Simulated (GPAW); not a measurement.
# Band structure of CaAlSiH

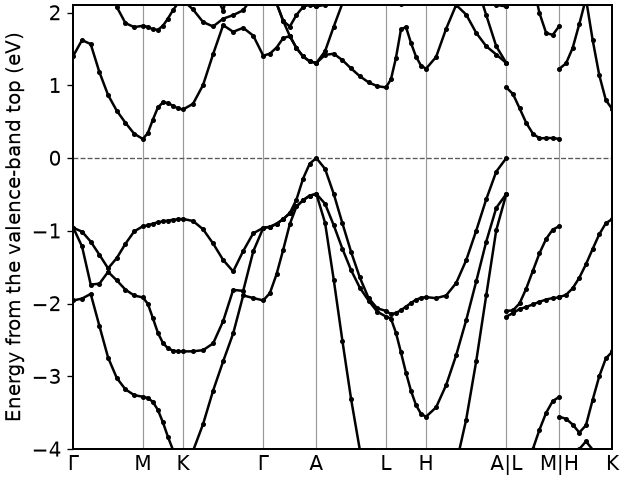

CaAlSiH (space group P3m1, No. 156), with a = 4.143 Å and c = 4.698 Å. The bands below were computed with LDA in GPAW (a plane-wave cutoff of 600 eV). Dots are the computed points. Zero is the top of the valence band.

On the lines shown, the highest filled state is at A, the lowest empty one at M. The gap between them is 0.26 eV and indirect; the smallest vertical gap is 1.20 eV, at M. Another minimum, between M and L (about 37 % of the way from M), lies only 9 meV higher. LDA as a rule gives too small a gap, so the measured one is probably larger. The run says nothing on whether this crystal structure is the stable one.

Measured cost of this study's runs, whether or not they are used above (GPAW, LDA, CaAlSiH, 4 atoms, cutoff 600 eV), all on 4 MPI ranks of Arm Neoverse V1, shared host:

| run | k-mesh | wall time |
| --- | --- | --- |
| SCF | 6×6×6 | 9.8 s |
| bands | – | 16 s |

Each time is that of one step. Some steps read the files of earlier runs, which need not all be listed here.
